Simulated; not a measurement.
# SnPbS₂: absorption of a single sheet

A sheet of SnPbS₂, with a period of 4.282 Å along x and 4.171 Å along y. Its cell was built from a single layer of SnS, with the Sn of the upper face replaced by Pb. The program computed the response with PBEsol, for independent particles, on a mesh of 12 × 12 × 1 k-points, with Gaussian lines of 0.25 eV full width. The curve is for a free sheet in a vacuum, with light falling on it at a right angle.

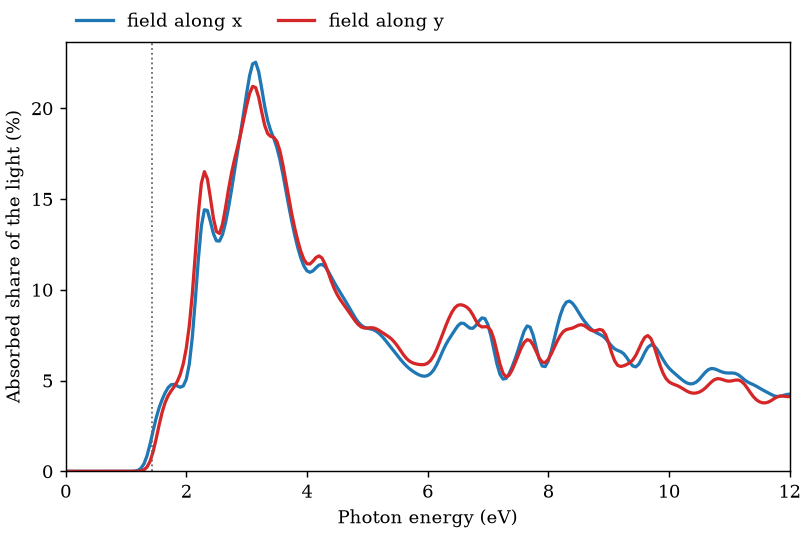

The dotted line marks the smallest vertical gap on the mesh, 1.43 eV. In the range drawn, with the field along x, absorption is strongest at 3.1 eV, where the sheet takes up 22.5 % of the light. With the field along y, absorption is strongest at 3.1 eV, where the sheet takes up 21.2 % of the light.

The attraction between electron and hole, which binds excitons especially strongly in sheets, is left out. Local fields are left out too. PBEsol as a rule gives too small a gap, while the missing spin–orbit coupling, sizeable for Pb and Sn, as a rule widens it. Whether the sheet is stable in this form isn't tested.

Measured cost: 2.3 min on 4 threads of Intel Xeon 6975P-C (Granite Rapids), shared host (SCF and optical response, PBEsol, SnPbS2, 4 atoms, k-mesh 6×7×1, cutoff 420 eV, dense mesh 12×12×1).
